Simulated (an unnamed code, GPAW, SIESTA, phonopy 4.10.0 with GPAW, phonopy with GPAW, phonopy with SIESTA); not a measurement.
## BP (F-43m): modes at Γ in several programs

Is this structure of BP (F-43m) stable at the zone centre, and do the programs agree?

Program: GPAW 26.7.0. Level of theory: DFT LDA, scalar-relativistic, plane waves, GPAW PAW setups (first level). Results are calculated unless marked as measured.

**1. Starting point**

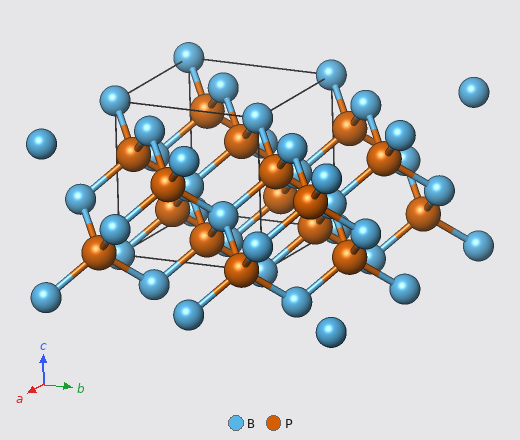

Start, viewed slightly off an axis; boron blue, phosphorus orange. 2×2×1 cells are drawn. This picture shows the conventional cell, with its axes. Bonds to atoms that aren't drawn are left out. Some periodic images of atoms are drawn too.

Coordinates:

```cif
data_structure
_symmetry_space_group_name_H-M 'P 1'
_symmetry_Int_Tables_number 1
_cell_length_a 3.2089
_cell_length_b 3.2089
_cell_length_c 3.2089
_cell_angle_alpha 60.000
_cell_angle_beta 60.000
_cell_angle_gamma 60.000
_cell_volume 23.36
loop_
_atom_site_label
_atom_site_type_symbol
_atom_site_fract_x
_atom_site_fract_y
_atom_site_fract_z
_atom_site_occupancy
B1 B 0.00000 0.00000 0.00000 1
P2 P 0.25000 0.25000 0.25000 1
```

**2. A probe with smearing**

A cheap run with smearing and empty bands tells whether the crystal has a gap, which sets the smearing width and the k meshes later on.

This step: DFT LDA, scalar-relativistic, plane waves, PAW (unnamed code).

input.yaml

```yaml
crystal:
  lattice:
    - [0.0, 2.269, 2.269]
    - [2.269, 0.0, 2.269]
    - [2.269, 2.269, 0.0]
  atoms:
    - { symbol: B, position: [0.0, 0.0, 0.0] }
    - { symbol: P, position: [0.25, 0.25, 0.25] }
kpoints:
  mp_grid: { grid: [6, 6, 6] }
hamiltonian:
  xc: lda
scf:
  occupations: { method: gaussian, width: 0.1 }
output:
  forces: true
  stress: true
  eigenvalues: true
```

Run with:

```sh
dft run input.yaml --threads 4 --pin off --max-ram 9216MiB --backend cpu --events-out ev --progress --plain --runs-dir out
```

Numbers of over 12 decimals in the logs are rounded to 6 here.

Log:

```text
Engine: dft, x86_64-unknown-linux-gnu
Pseudopotentials: kind: paw
Pseudopotential: B, paw, valence charge 3, recommended cutoff 420 eV (normal), B.paw
Pseudopotential: P, paw, valence charge 5, recommended cutoff 420 eV (normal), P.paw
Functional definition: SPW92
  exchange = slater_x
  correlation = pw_c
Crystal: 2 atoms, lattice volume = 23.363 Å³
Basis set: ecut = 420 eV, 459 PW (Γ)
Bands: 8, of which v1, the nominal top of the filled ones, is band 4 counted from 1 (3 counted from 0)
Symmetry: 24 space group operations
Space group: F-43m (ITA 216), of the structure as read, at distance tolerance 2.9e-5 Å
k-points: 16 of 216 (time reversal used)
Non-local potential: B, projectors of the file, l = 0: 2, l = 1: 2, l = 2: 1
Non-local potential: P, projectors of the file, l = 0: 2, l = 1: 2, l = 2: 2
PAW form: soft (Blöchl's): semilocal exchange-correlation on the pseudo side does not see the compensation charge
[...]
E_ewald      = -285.491518
  E_core_change = 0.163186  (= ΣΔE_core)
  E_smearing   = -0.000000  (= −TS)
  E_closure    = 0.000000  (closes the sum)
  Σ components = -876.608180   (vs F -876.608180, Δ=0.00e0)
--- Forces (eV/Å), atoms counted from 1 ---
  atom   1  B      0.00000000    -0.00000000    -0.00000000
  atom   2  P     -0.00000000     0.00000000    -0.00000000
  max |Σ_I F_I| component: 3.70e-16 eV/Å
--- Stress (GPa, compression-positive) ---
       -5.108036      -0.000000      -0.000000
       -0.000000      -5.108036       0.000000
        0.000000       0.000000      -5.108036
  P = ⅓ Tr σ = -5.1080 GPa (-51.080 kbar)
--- Band table (eV; the first three rows and the last of 16) ---
  k-point 0: bands = ["-6.3364", "9.0616", "9.0616", "9.0616", "12.4351", "12.4351", "12.4351", "16.4115"]
  k-point 1: bands = ["-5.8395", "6.2423", "8.3998", "8.3998", "13.0387", "13.3316", "13.3316", "17.6557"]
  k-point 2: bands = ["-4.4232", "2.3567", "7.6008", "7.6008", "12.9314", "13.8740", "13.8740", "18.9818"]
  k-point 15: bands = ["-1.3064", "0.9470", "3.7549", "3.8689", "12.8327", "13.4082", "18.1014", "18.7152"]
[key lines of the parts left out:]
SCF converged after 6 iterations
Free energy (F): -876.608180 eV
Fermi energy:    9.710474 eV
```

Elapsed: 1.5 s, on 4 threads of Intel Xeon at 2.50GHz (Skylake/Cascade Lake), shared host; peak memory 0.27 GiB.

Worked out from the results:

| Property | Result |
| --- | --- |
| pressure | -5.108 GPa |
| gap on the k-mesh | 1.298 eV |
| volume per atom | 11.68 Å³ |

A gap of 1.3 eV opens on this mesh, so the crystal is taken as an insulator; the start stands at -5.1 GPa.

**3. The level's own cell, GPAW LDA**

A level has its own equilibrium cell, which is sought here; levels that aren't relaxed below take the first one's cell. Plane waves don't move with the atoms and converge with the cutoff; the PAW setups add fixed atomic parts.

This step: DFT LDA, scalar-relativistic, plane waves, GPAW PAW setups (GPAW 26.7.0).

relax.py

```python
import os
import numpy as np
from ase.io import read, write
from gpaw import GPAW, PW, FermiDirac
from ase.constraints import FixSymmetry
from ase.optimize import BFGS
from ase.filters import FrechetCellFilter

def calculator(label):
    return GPAW(mode=PW(850), xc='LDA', kpts={'size': (10, 10, 10), 'gamma': True}, occupations=FermiDirac(0.01),
                convergence={'forces': 1e-4, 'density': 1e-7}, maxiter=200, txt=label + '.txt')

atoms = read('POSCAR')
atoms.set_constraint(FixSymmetry(atoms, symprec=1e-3))
atoms.calc = calculator('relax')
opt = BFGS(FrechetCellFilter(atoms), trajectory='relax.traj')
if not opt.run(fmax=0.002, steps=80):
    raise RuntimeError('relaxation not converged')
print('cell', atoms.cell.cellpar().round(4), 'volume per atom', round(atoms.get_volume() / len(atoms), 4))
```

POSCAR

```
B  P 
 1.0000000000000000
     0.0000000000000000    2.2690000000000001    2.2690000000000001
     2.2690000000000001    0.0000000000000000    2.2690000000000001
     2.2690000000000001    2.2690000000000001    0.0000000000000000
 B   P  
   1   1
Direct
  0.0000000000000000  0.0000000000000000 -0.0000000000000000
  0.2500000000000000  0.2500000000000000  0.2500000000000000
```

Run with:

```sh
mpirun -n 4 gpaw python relax.py
```

Log:

```text
[clock times left out]
Step          Energy          fmax
BFGS:    0      -14.367314        0.364912
BFGS:    1      -14.372152        0.271812
BFGS:    2      -14.377810        0.007681
BFGS:    3      -14.377828        0.000153
cell [ 3.1769  3.1769  3.1769 60.     60.     60.    ] volume per atom 11.3361
cell [ 3.1769  3.1769  3.1769 60.     60.     60.    ] volume per atom 11.3361
cell [ 3.1769  3.1769  3.1769 60.     60.     60.    ] volume per atom 11.3361
cell [ 3.1769  3.1769  3.1769 60.     60.     60.    ] volume per atom 11.3361
```

Step by step:

```csv
step,energy less that of the first step (eV),volume (Å³)
1,0.0000,23.36
2,-0.0048,23.18
3,-0.0105,22.66
4,-0.0105,22.67
```

```csv
"conventional cell, symmetrised",before,after,change
a (Å),4.538,4.493,-1.0 %
b (Å),4.538,4.493,-1.0 %
c (Å),4.538,4.493,-1.0 %
volume (Å³/atom),11.68,11.34,-3.0 %
```

Final coordinates:

```cif
data_structure
_symmetry_space_group_name_H-M 'P 1'
_symmetry_Int_Tables_number 1
_cell_length_a 3.1769
_cell_length_b 3.1769
_cell_length_c 3.1769
_cell_angle_alpha 60.000
_cell_angle_beta 60.000
_cell_angle_gamma 60.000
_cell_volume 22.67
loop_
_atom_site_label
_atom_site_type_symbol
_atom_site_fract_x
_atom_site_fract_y
_atom_site_fract_z
_atom_site_occupancy
B1 B 0.00000 0.00000 0.00000 1
P2 P 0.25000 0.25000 0.25000 1
```

Worked out from the results:

```
volume per atom : 11.34 Å³
```

The cutoff is raised for this step, since the stress converges more slowly than the forces and a low one would shrink the cell.

**4. Forces on displaced atoms, GPAW LDA (own cell)**

At the zone centre all cells move alike, so single atoms of the unit cell are moved, by 0.02 Å along the few directions that symmetry leaves unlike.

forces.py

```python
import os
import numpy as np
from ase.io import read, write
from gpaw import GPAW, PW, FermiDirac
from glob import glob
from ase.parallel import parprint, world

def calculator(label):
    return GPAW(mode=PW(600), xc='LDA', kpts={'size': (10, 10, 10), 'gamma': True}, occupations=FermiDirac(0.01),
                convergence={'forces': 1e-4, 'density': 1e-7}, maxiter=200, txt=label + '.txt')

forces = []
for name in sorted(glob('POSCAR-*')):
    atoms = read(name, format='vasp')
    atoms.calc = calculator(name.replace('POSCAR', 'disp'))
    forces.append(atoms.get_forces())
    parprint(name, 'energy', round(atoms.get_potential_energy(), 6), 'eV  largest force', round(float(abs(forces[-1]).max()), 5), 'eV/A', flush=True)
if world.rank == 0:
    np.save('forces.npy', np.array(forces))
```

POSCAR

```
B  P 
 1.0000000000000000
     0.0000000000000000    2.2464067000000001    2.2464067000000001
     2.2464067000000001    0.0000000000000000    2.2464067000000001
     2.2464067000000001    2.2464067000000005    0.0000000000000000
 B   P  
   1   1
Direct
  0.0000000000000000  0.0000000000000000 -0.0000000000000000
  0.2500000000000000  0.2499999999999999  0.2500000000000001
```

displace.py

```python
import phonopy
from phonopy.interface.calculator import read_crystal_structure, write_supercells_with_displacements

cell, info = read_crystal_structure('POSCAR', interface_mode='vasp')
ph = phonopy.Phonopy(cell, supercell_matrix=[1, 1, 1], primitive_matrix='P')
ph.generate_displacements(distance=0.02)
write_supercells_with_displacements('vasp', ph.supercell, ph.supercells_with_displacements)
ph.save('phonopy_disp.yaml')
print(len(ph.supercells_with_displacements), 'displaced supercells of', len(ph.supercell), 'atoms')
```

Run with:

```sh
python displace.py
mpirun -n 4 gpaw python forces.py
```

Log:

```text
POSCAR-001 energy -14.362943 eV  largest force 0.28148 eV/A
POSCAR-002 energy -14.362943 eV  largest force 0.28148 eV/A
```

Numbers from this step:

```yaml
net_force_left_over_by_displaced_cell: 0, 0 eV/Å
```

The largest force component is 0.28 eV/Å. The forces are taken at 600 eV, well under the cutoff of the relaxation, so they carry a larger basis error.

**5. Force constants by phonopy, GPAW LDA (own cell)**

Forces over shifts give the constants, symmetry fills in the rest, and the drift of the forces is removed so that the acoustic modes vanish at Γ.

phonons.py

```python
import numpy as np
import phonopy

ph = phonopy.load('phonopy_disp.yaml', produce_fc=False, is_nac=False)
f = np.load('forces.npy')
ph.forces = f - f.mean(axis=1, keepdims=True)
ph.produce_force_constants()
ph.symmetrize_force_constants()
ph.run_qpoints([[0, 0, 0]])
print('THz', np.round(ph.qpoints.frequencies[0], 3))
ph.set_irreps([0, 0, 0], degeneracy_tolerance=0.05)
ph.show_irreps()
```

Run with:

```sh
python phonons.py
```

Log:

```text
THz [-0.    -0.     0.    24.638 24.638 24.638]

-------------------------------
  Irreducible representations
-------------------------------
q-point: [0. 0. 0.]
Point group: -43m
Point group at q-point: -43m

Original rotation matrices:

     1         2         3         4         5         6
 --------  --------  --------  --------  --------  --------
  1  0  0   0  1  0   0  0  1  -1 -1 -1  -1 -1 -1   1  0  0
  0  1  0   0  0  1  -1 -1 -1   1  0  0   0  0  1  -1 -1 -1
  0  0  1  -1 -1 -1   1  0  0   0  1  0   0  1  0   0  0  1

     7         8         9        10        11        12
 --------  --------  --------  --------  --------  --------
  0  1  0   0  0  1  -1 -1 -1   1  0  0   0  1  0   0  0  1
  1  0  0   0  1  0   1  0  0   0  1  0   0  0  1  -1 -1 -1
 -1 -1 -1   1  0  0   0  0  1  -1 -1 -1   1  0  0   0  1  0

    13        14        15        16        17        18
 --------  --------  --------  --------  --------  --------
  1  0  0   0  1  0   0  0  1  -1 -1 -1   0  1  0   0  0  1
 -1 -1 -1   1  0  0   0  1  0   0  0  1  -1 -1 -1   1  0  0
  0  1  0   0  0  1  -1 -1 -1   1  0  0   0  0  1  -1 -1 -1

    19        20        21        22        23        24
 --------  --------  --------  --------  --------  --------
 -1 -1 -1   1  0  0   0  0  1  -1 -1 -1   1  0  0   0  1  0
  0  1  0   0  0  1   1  0  0   0  1  0   0  0  1  -1 -1 -1
  1  0  0   0  1  0   0  1  0   0  0  1  -1 -1 -1   1  0  0

Transformation matrix:

 0.000  0.500  0.500
-0.500 -0.500  0.000
 0.500  0.000  0.500

Rotation matrices after transformation matrix:

     E        S4        C2        S4        C2        sgd
 --------  --------  --------  --------  --------  --------
  1  0  0   0  1  0  -1  0  0   0 -1  0   1  0  0   0  1  0
  0  1  0  -1  0  0   0 -1  0   1  0  0   0 -1  0   1  0  0
  0  0  1   0  0 -1   0  0  1   0  0 -1   0  0 -1   0  0  1

    C2        sgd       C3        sgd       C3        S4
 --------  --------  --------  --------  --------  --------
 -1  0  0   0 -1  0   0  0  1   0  0 -1   0  0  1   0  0 -1
  0  1  0  -1  0  0   1  0  0   0  1  0  -1  0  0   0 -1  0
  0  0 -1   0  0  1   0  1  0  -1  0  0   0 -1  0   1  0  0

    C3        sgd       C3        S4        C3        S4
 --------  --------  --------  --------  --------  --------
  0  0 -1   0  0  1   0  0 -1   0  0  1   0  1  0  -1  0  0
  1  0  0   0  1  0  -1  0  0   0 -1  0   0  0  1   0  0 -1
  0 -1  0   1  0  0   0  1  0  -1  0  0   1  0  0   0  1  0

    C3        sgd       C3        sgd       C3        S4
 --------  --------  --------  --------  --------  --------
  0 -1  0   1  0  0   0 -1  0   1  0  0   0  1  0  -1  0  0
  0  0  1   0  0 -1   0  0 -1   0  0  1   0  0 -1   0  0  1
 -1  0  0   0 -1  0   1  0  0   0  1  0  -1  0  0   0 -1  0

Character table:

  1 (  -0.000): T2
    ( 3,   0.0) ( 1, 180.0) ( 1, 180.0) ( 1, 180.0) ( 1, 180.0) ( 1,   0.0)
    ( 1, 180.0) ( 1,   0.0) ( 0,   0.0) ( 1,   0.0) ( 0,   0.0) ( 1, 180.0)
    ( 0,   0.0) ( 1,   0.0) ( 0,   0.0) ( 1, 180.0) ( 0,   0.0) ( 1, 180.0)
    ( 0,   0.0) ( 1,   0.0) ( 0,   0.0) ( 1,   0.0) ( 0,   0.0) ( 1, 180.0)

  4 (  24.638): T2
    ( 3,   0.0) ( 1, 180.0) ( 1, 180.0) ( 1, 180.0) ( 1, 180.0) ( 1,   0.0)
    ( 1, 180.0) ( 1,   0.0) ( 0,   0.0) ( 1,   0.0) ( 0,   0.0) ( 1, 180.0)
    ( 0,   0.0) ( 1,   0.0) ( 0,   0.0) ( 1, 180.0) ( 0,   0.0) ( 1, 180.0)
    ( 0,   0.0) ( 1,   0.0) ( 0,   0.0) ( 1,   0.0) ( 0,   0.0) ( 1, 180.0)
```

Worked out from the results:

```yaml
highest_optical_zone_centre_mode_no_lo_to_term: 821.8 cm⁻¹
lowest_optical_zone_centre_mode: 821.8 cm⁻¹
```

No LO-TO term; unit eigenvectors of the mass-weighted matrix. Modes at Γ, with each element's share of the kinetic energy:

```csv
mode,frequency (cm⁻¹),symmetry,B %,P %
1,0.0,T2,26,74
2,0.0,T2,26,74
3,0.0,T2,26,74
4,821.8,T2,74,26
5,821.8,T2,74,26
6,821.8,T2,74,26
```

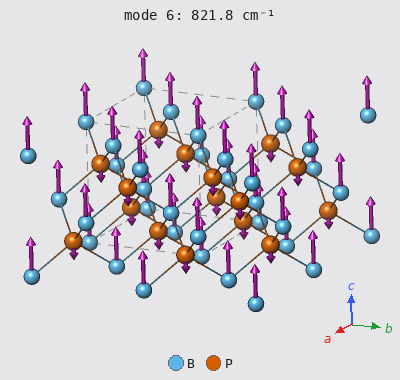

Displacement patterns of mode 6 at Γ; arrows are exaggerated. Bonds to atoms that aren't drawn are left out. 2×2×1 conventional cells are drawn. Some periodic images of atoms are drawn too.

The lowest optical mode at Γ lies at 822 cm⁻¹.

**6. The level's own cell, SIESTA LDA DZP**

A level has its own equilibrium cell, which is sought here; levels that aren't relaxed below take the first one's cell. Strictly confined atomic orbitals (DZP) keep the basis small; forces then carry an error of the basis and a ripple from the real-space grid.

This step: DFT LDA, numerical atomic orbitals (DZP), PseudoDojo norm-conserving pseudopotentials converted to PSML (SIESTA 5.4.2).

relax.py

```python
import os
import numpy as np
from ase.io import read, write
from ase.units import Rydberg
from ase.calculators.siesta import Siesta
from ase.calculators.siesta.parameters import Species
from ase.constraints import FixSymmetry
from ase.optimize import BFGS
from ase.filters import FrechetCellFilter

def calculator(label):
    return Siesta(label='siesta', directory=label, command='mpirun -n 4 siesta < PREFIX.fdf > PREFIX.out', xc='PW92', basis_set='DZP',
                  energy_shift=0.005 * Rydberg, mesh_cutoff=800 * Rydberg, spin='non-polarized', pseudo_path=os.path.abspath('pseudo'), symlink_pseudos=True,
                  species=[Species(symbol=e, basis_set='DZP', pseudopotential=e + '.psml') for e in ['B', 'P']],
                  fdf_arguments={'kgrid.MonkhorstPack': ['10 0 0 0.0', '0 10 0 0.0', '0 0 10 0.0'], 'SCF.DM.Tolerance': 1e-6, 'MaxSCFIterations': 200, 'SCF.MustConverge': True,
                                 'ElectronicTemperature': '0.01 eV', 'SCF.Mixer.Weight': 0.2, 'SCF.Mixer.History': 8, 'Diag.ParallelOverK': True,
                                 'Grid.CellSampling': ['0.5 0.5 0.0', '0.5 0.0 0.5', '0.0 0.5 0.5']})

atoms = read('POSCAR')
atoms.set_constraint(FixSymmetry(atoms, symprec=1e-3))
atoms.calc = calculator('relax')
opt = BFGS(FrechetCellFilter(atoms), trajectory='relax.traj')
if not opt.run(fmax=0.002, steps=80):
    raise RuntimeError('relaxation not converged')
print('cell', atoms.cell.cellpar().round(4), 'volume per atom', round(atoms.get_volume() / len(atoms), 4))
```

POSCAR is that of step 4.

Run with:

```sh
python relax.py
```

Log:

```text
[clock times left out]
Step          Energy          fmax
BFGS:    0     -270.338927        0.225155
BFGS:    1     -270.340804        0.165092
BFGS:    2     -270.342998        0.001754
cell [ 3.1961  3.1961  3.1961 60.     60.     60.    ] volume per atom 11.543
```

Step by step:

```csv
step,energy less that of the first step (eV),volume (Å³)
1,0.0000,22.67
2,-0.0019,22.78
3,-0.0041,23.09
```

```csv
"conventional cell, symmetrised",before,after,change
a (Å),4.493,4.520,+0.6 %
b (Å),4.493,4.520,+0.6 %
c (Å),4.493,4.520,+0.6 %
volume (Å³/atom),11.34,11.54,+1.8 %
```

Final coordinates:

```
B P
1.0
     0.00000    2.25999    2.25999
     2.25999    0.00000    2.25999
     2.25999    2.25999    0.00000
B P
1 1
Cartesian
  0.0000 0.0000 0.0000
  1.1300 1.1300 1.1300
```

Worked out from the results:

| Property | Result |
| --- | --- |
| volume per atom | 11.54 Å³ |

Its volume is 1.8 % above that of the first level.

[end of part 1 of 2]

[Host names and launcher messages were left out of these logs when they were recorded.]

[Logs are printed without paths, hosts, clocks, repeated set-up lines and the standing remarks that a program may print on its own settings, such as how far it seeks lower states.]

[Hosts, paths, dates, database ids (printed as entryN), source tags and the programs' standing remarks are cut or masked in the printed files.]
